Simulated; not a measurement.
## Single-point calculation of CrCoPt2

CrCoPt2 (P4/mmm, 4 atoms in the cell), computed with DFT, LDA, PAW with the program's default frozen-core files, scalar-relativistic, no spin polarisation.

The structure derives from an entry of the Crystallography Open Database. Its volume is 0.96 times that of the source entry. It belongs to a series of runs on one base structure; here: volume scaled by 0.96, no spin polarisation, PAW files. Figures and captions count atoms from 1; the log counts them from 0 in places.

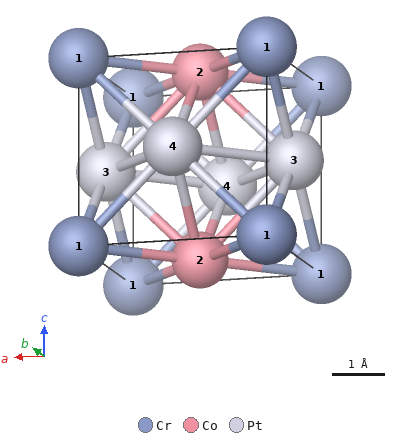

*The structure as given in the input (ball-and-stick view of the cell of the calculation, seen at an oblique angle; atoms are numbered from 1 in the order of the input).*

## Results in brief

| quantity | value |
| --- | --- |
| outcome | converged |
| space group (tolerance 0.01 Å) | P4/mmm (123) |
| electrons treated | 67 |
| free energy | −32875.9766 eV |
| Fermi energy | 21.620 eV |
| pressure | −11.80 GPa |
| largest force (length of the vector) | under 0.001 eV/Å |
| hardware | 2 threads of Arm Neoverse V2, 24 GiB of memory available, shared host |
| wall time | 5.1 s (CPU time 9.9 s) |
| peak memory | 0.43 GiB |

## Notes

The run has no spin polarisation, so a magnetic state may lie lower. Spin–orbit coupling is left out, which matters for Pt. The cell is under a tension of 11.8 GPa at this level, so it is not at its equilibrium volume.

## Input
```yaml
crystal:
  lattice:
    - [3.7673855648, 0.0, 0.0]
    - [0.0, 3.7673855648, 0.0]
    - [0.0, 0.0, 3.6953721722]
  atoms:
    - { symbol: Cr, position: [0.0, 0.0, 0.0] }
    - { symbol: Co, position: [0.5, 0.5, 0.0] }
    - { symbol: Pt, position: [0.0, 0.5, 0.5] }
    - { symbol: Pt, position: [0.5, 0.0, 0.5] }
kpoints:
  mp_grid: { grid: [8, 8, 8] }
scf:
  occupations: { method: fermi_dirac, width: 0.05 }
  lower_state_search: "off"
hamiltonian:
  xc: lda
  pseudopotentials: { kind: paw }
output:
  forces: true
  stress: true
  eigenvalues: true
  write_density: true
  write_potential: true
  elf: true
  volumetric_format: npy
```

Launched with:
```bash
dft run input.yaml --threads 2 --pin off --max-ram 6144MiB --backend cpu --events-out ev --progress --plain --runs-dir out
```

## Log
```
Engine: dft, aarch64-unknown-linux-gnu
Pseudopotentials: kind: paw
Pseudopotential: Cr, paw, valence charge 14, recommended cutoff 420 eV (normal), Cr.paw
Pseudopotential: Co, paw, valence charge 17, recommended cutoff 420 eV (normal), Co.paw
Pseudopotential: Pt, paw, valence charge 18, recommended cutoff 420 eV (normal), Pt.paw
Functional definition: SPW92
  exchange = slater_x
  correlation = pw_c
Crystal: 4 atoms, lattice volume = 52.449 Å³
Basis set: ecut = 420 eV, 1021 PW (Γ)
Bands: 41, of which v1, the nominal top of the filled ones, is band 34 counted from 1 (33 counted from 0)
Symmetry: 16 space group operations
Space group: P4/mmm (ITA 123), of the structure as read, at distance tolerance 3.7e-5 Å
k-points: 75 of 512
Non-local potential: Cr, projectors of the file, l = 0: 3, l = 1: 2, l = 2: 3, l = 3: 1
Non-local potential: Co, projectors of the file, l = 0: 3, l = 1: 2, l = 2: 3, l = 3: 1
Non-local potential: Pt, projectors of the file, l = 0: 3, l = 1: 2, l = 2: 2, l = 3: 1
PAW form: soft (Blöchl's): semilocal exchange-correlation on the pseudo side does not see the compensation charge
PAW frozen core: Cr, regenerated for the run's functional, and the local potential with it (the file was generated under x = pbe(κ = 0.804, μ = 0.2195149727645171), c = pbe(β = 0.06672455060314922))
PAW frozen core: Co, regenerated for the run's functional, and the local potential with it (the file was generated under x = pbe(κ = 0.804, μ = 0.2195149727645171), c = pbe(β = 0.06672455060314922))
PAW frozen core: Pt, regenerated for the run's functional, and the local potential with it (the file was generated under x = pbe(κ = 0.804, μ = 0.2195149727645171), c = pbe(β = 0.06672455060314922))
PAW one-centre angular grid: Cr, 590 points (default); XC on 64 Gauss nodes
PAW one-centre angular grid: Co, 590 points (default); XC on 64 Gauss nodes
PAW one-centre angular grid: Pt, 590 points (default); XC on 64 Gauss nodes
Initial density: superposition of atomic densities (neutral atoms: chi_scale 0, normalization atom), corrected by the library's trained network
Initial wavefunctions: pseudopotential atomic-orbital guess
Functional: x = slater, c = lda
SCF iter   1: F=—  HF=-32875.983658 eV  |F-HF|=—  |Δ(HF+E_count)|=         —  Δρ=1.35e-2  dr2=4.36e-2  ethr=1.77e-3  ⟨swp⟩=5.9  Hψ=10195  notcnv=0  defer=1
preconditioner: auto → Kerker (q_TF=auto, 2.842 Å⁻¹)  [metal: Δε(μ)=0.012 eV  Ē_g=6.104 eV  σ=0.050 eV  W_gap=0.06  n_scr=18 (ndim 8)  ℏωp=30.3 eV  f_vac=0.000  D(μ)=8.80/eV (n_scr^D=146)]
SCF iter   2: F=—  HF=-32875.977500 eV  |F-HF|=—  |Δ(HF+E_count)|=   6.16e-3  Δρ=4.98e-3  dr2=4.98e-3  ethr=6.51e-5  ⟨swp⟩=2.1  Hψ=5234  notcnv=0  defer=4
SCF iter   3: F=—  HF=-32875.976681 eV  |F-HF|=—  |Δ(HF+E_count)|=   8.20e-4  Δρ=1.12e-3  dr2=2.16e-4  ethr=7.44e-6  ⟨swp⟩=2.0  Hψ=5508  notcnv=0  defer=4
SCF iter   4: F=—  HF=-32875.976612 eV  |F-HF|=—  |Δ(HF+E_count)|=   6.85e-5  Δρ=4.75e-4  dr2=4.51e-5  ethr=3.22e-7  ⟨swp⟩=2.6  Hψ=4970  notcnv=0  defer=4
SCF iter   5: F=—  HF=-32875.976606 eV  |F-HF|=—  |Δ(HF+E_count)|=   6.43e-6  Δρ=1.26e-4  dr2=7.17e-6  ethr=6.73e-8  ⟨swp⟩=1.9  Hψ=4235  notcnv=0  defer=4
SCF iter   6: F=—  HF=-32875.976606 eV  |F-HF|=—  |Δ(HF+E_count)|=   5.45e-7  Δρ=6.43e-5  dr2=2.27e-6  ethr=1.07e-8  ⟨swp⟩=2.0  Hψ=5286  notcnv=0  defer=4
SCF iter   7: F=—  HF=-32875.976606 eV  |F-HF|=—  |Δ(HF+E_count)|=   2.45e-7  Δρ=3.51e-5  dr2=3.81e-7  ethr=3.39e-9  ⟨swp⟩=1.8  Hψ=3237  notcnv=0  defer=4
SCF iter   8: F=-32875.976606 eV  HF=-32875.976606 eV  |F-HF|=3.32e-8  |Δ(HF+E_count)|=   5.19e-8  Δρ=1.14e-5  dr2=5.39e-8  ethr=1.49e-10  ⟨swp⟩=7.8  Hψ=17655  notcnv=0
SCF 1 converged in 8 iterations: F = -32875.976606 eV  dr2 = 5.39e-8
  greatest PAW one-centre occupation: 1.001 electrons in one spin orbital (limit 2), on the Co atom at site 1 (counted from 0), in its partial waves of l = 1
```

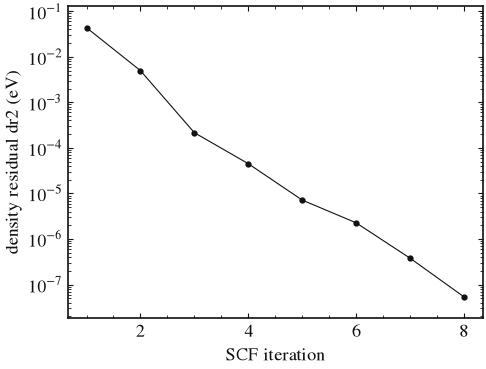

*Convergence of the self-consistent field: density residual dr2 against the SCF iteration.*

The residual falls at every step.

```
SCF converged after 8 iterations
Free energy (F): -32875.976606 eV
Harris-Foulkes:  -32875.976606 eV  (|F-HF|=3.32e-8)
Internal energy: -32875.904978 eV  (E = F + TS)
E sigma→0 (E₀):  -32875.940792 eV
Entropy (-TS):   -0.071628 eV (-17.907 meV/atom)
Fermi energy:    21.619837 eV
--- Per-component energies (eV) ---
  E_band       = -648.964694
  E_kinetic    = 2073.813838
  E_local      = -7023.405780  (includes V_loc(G=0)·N_el)
  E_nonlocal   = 954.739938
  E_hartree    = 2827.104233
  E_xc         = -818.546040
  E_vxc        = -989.851958  (∫ρ·V_xc dr)
  E_paw        = -20947.760478  (= ΣΔE_a)
  E_vpaw       = -1318.479365  (= ΣTr[D̂ρ^β])
  E_aug_tail   = 0.000661  (compensation charges beyond the density's cutoff)
  E_ewald      = -9943.562463
  E_core_change = 1.711114  (= ΣΔE_core)
  E_smearing   = -0.071628  (= −TS)
  E_closure    = 0.000000  (closes the sum)
  Σ components = -32875.976606   (vs F -32875.976606, Δ=0.00e0)
--- Forces (eV/Å), atoms counted from 1 ---
  atom   1  Cr     0.00000000     0.00000000     0.00000000
  atom   2  Co     0.00000000     0.00000000     0.00000000
  atom   3  Pt     0.00000000     0.00000000     0.00000000
  atom   4  Pt     0.00000000    -0.00000000     0.00000000
  max |Σ_I F_I| component: 8.52e-29 eV/Å
--- Stress (GPa, compression-positive) ---
      -11.872895       0.000000       0.000000
        0.000000     -11.872895       0.000000
        0.000000       0.000000     -11.664977
  P = ⅓ Tr σ = -11.8036 GPa (-118.036 kbar)
--- Band table (eV; the first three rows and the last of 75) ---
  k-point 0: bands = ["-77.7112", "-77.6719", "-72.4477", "-49.7404", "-36.1608", "-36.1608", "-36.1337", "-31.9907", "-31.9907", "-31.7950", "-31.7208", "-31.6440", "-31.6440", "-21.4458", "-21.4215", "-21.4215", "11.5541", "14.1294", "14.8087", "14.9569", "15.6408", "15.6408", "15.8975", "18.4449", "18.4449", "19.6552", "20.2555", "20.9422", "21.6303", "21.9460", "21.9460", "22.1343", "22.4530", "22.5770", "22.6152", "23.1612", "23.1612", "23.4427", "23.4427", "23.8377", "30.2700"]
  k-point 1: bands = ["-77.7112", "-77.6719", "-72.4477", "-49.7404", "-36.1605", "-36.1605", "-36.1335", "-31.9907", "-31.9907", "-31.7961", "-31.7219", "-31.6440", "-31.6440", "-21.4487", "-21.4223", "-21.4223", "11.7442", "14.2225", "14.8526", "15.0521", "15.7116", "15.7116", "16.1127", "18.5155", "18.5155", "19.5716", "20.2909", "20.8323", "21.3268", "21.3268", "21.5120", "22.1351", "22.2592", "22.4478", "22.4800", "22.4800", "22.6091", "23.0232", "24.7166", "24.7166", "30.2636"]
  k-point 2: bands = ["-77.7112", "-77.6719", "-72.4478", "-49.7404", "-36.1599", "-36.1599", "-36.1330", "-31.9907", "-31.9907", "-31.7987", "-31.7244", "-31.6441", "-31.6441", "-21.4558", "-21.4243", "-21.4243", "12.2625", "14.4619", "14.9645", "15.3188", "15.9052", "15.9052", "16.7326", "18.7129", "18.7129", "19.3645", "20.3062", "20.3062", "20.3834", "20.4165", "21.0796", "21.2235", "21.8916", "21.8916", "22.0812", "22.1368", "22.1554", "22.5957", "26.3618", "26.3618", "30.2643"]
  k-point 74: bands = ["-77.6913", "-77.6913", "-72.4478", "-49.7395", "-36.1624", "-36.1624", "-36.1369", "-32.0583", "-32.0011", "-31.7643", "-31.7643", "-31.6346", "-31.5921", "-21.4500", "-21.4255", "-21.4255", "14.5217", "14.6474", "14.6474", "14.8046", "17.8893", "17.8893", "17.9289", "17.9289", "18.5279", "18.5739", "19.9357", "19.9451", "20.9149", "21.1022", "21.1360", "21.1360", "21.6060", "21.6060", "21.7322", "22.3404", "22.4111", "22.4893", "22.4893", "22.7541", "27.2647"]
```

## File rho_z.tsv
```
# z_ang	rho[e/angstrom^3]
# format = dft-planar-average/11
# lattice	3.767385565	0.000000000	0.000000000
# lattice	0.000000000	3.767385565	0.000000000
# lattice	0.000000000	0.000000000	3.695372172
# sites	4
# site	24	0.000000000	0.000000000	0.000000000
# site	27	1.883692782	1.883692782	0.000000000
# site	78	0.000000000	1.883692782	1.847686086
# site	78	1.883692782	0.000000000	1.847686086
0.000000	2.696613e0
0.147815	2.344107e0
0.295630	1.607750e0
0.443445	9.706269e-1
0.591260	5.960481e-1
0.739074	4.399271e-1
0.886889	4.302759e-1
1.034704	5.370779e-1
1.182519	7.800881e-1
1.330334	1.155182e0
1.478149	1.590375e0
1.625964	1.972614e0
1.773779	2.195474e0
1.921594	2.195474e0
2.069408	1.972614e0
2.217223	1.590375e0
2.365038	1.155182e0
2.512853	7.800881e-1
2.660668	5.370779e-1
2.808483	4.302759e-1
2.956298	4.399271e-1
3.104113	5.960481e-1
3.251928	9.706269e-1
3.399742	1.607750e0
3.547557	2.344107e0
```

## File v_z.tsv
```
# z_ang	v_es[eV]	v_tot[eV]
# format = dft-planar-average/11
# xc	lda
# density_cutoff_ev	1680
# datasets	Cr=:simpson_from_first_knot:soft:shift=-1658495	Co=:simpson_from_first_knot:soft:shift=-1733228	Pt=:simpson_from_first_knot:soft:shift=-1952590
# lattice	3.767385565	0.000000000	0.000000000
# lattice	0.000000000	3.767385565	0.000000000
# lattice	0.000000000	0.000000000	3.695372172
# sites	4
# site	24	0.000000000	0.000000000	0.000000000
# site	27	1.883692782	1.883692782	0.000000000
# site	78	0.000000000	1.883692782	1.847686086
# site	78	1.883692782	0.000000000	1.847686086
0.000000	7.640850e0	-6.774323e0
0.147815	8.169302e0	-6.031150e0
0.295630	9.710436e0	-3.934416e0
0.443445	1.206217e1	-8.964178e-1
0.591260	1.478922e1	2.423837e0
0.739074	1.712029e1	5.072685e0
0.886889	1.797441e1	5.844529e0
1.034704	1.633375e1	3.694968e0
1.182519	1.260051e1	-8.887620e-1
1.330334	8.076490e0	-6.447272e0
1.478149	3.824429e0	-1.171179e1
1.625964	5.940508e-1	-1.572241e1
1.773779	-1.143146e0	-1.787170e1
1.921594	-1.143146e0	-1.787170e1
2.069408	5.940508e-1	-1.572241e1
2.217223	3.824429e0	-1.171179e1
2.365038	8.076490e0	-6.447272e0
2.512853	1.260051e1	-8.887620e-1
2.660668	1.633375e1	3.694968e0
2.808483	1.797441e1	5.844529e0
2.956298	1.712029e1	5.072685e0
3.104113	1.478922e1	2.423837e0
3.251928	1.206217e1	-8.964178e-1
3.399742	9.710436e0	-3.934416e0
3.547557	8.169302e0	-6.031150e0
```

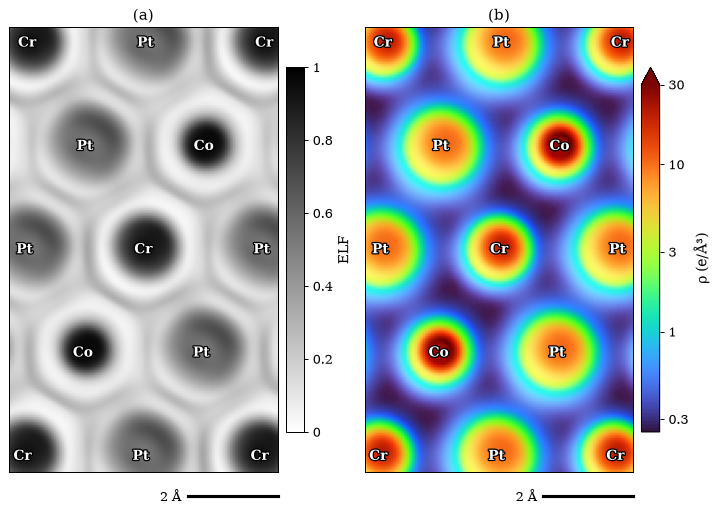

*(a) electron localisation function; (b) valence electron density on the (111) plane of the conventional cell.*

The section cuts through Cr, Co and Pt sites. Cr–Pt (2.64 Å): ρ is about 0.39 e/Å³ halfway; the ELF is about 0.35 at the midpoint; no localised pair between them. Co–Pt (2.64 Å): ρ is about 0.38 e/Å³ halfway; the ELF is about 0.30 at the midpoint (no shared electron pair). Cr–Co (2.66 Å): ρ is about 0.27 e/Å³ halfway; the ELF is about 0.30 at the midpoint (no shared electron pair). Pt–Pt (2.66 Å): ρ is about 0.47 e/Å³ halfway; the ELF is about 0.35 at the midpoint; no shared electron pair. Away from the nuclei the density in this plane falls to 0.25 e/Å³ at its lowest. The strong features right at Cr, Co and Pt lie inside the PAW spheres (semicore, d or f shells) and say nothing about bonding. The fields are those of the smooth PAW valence density.
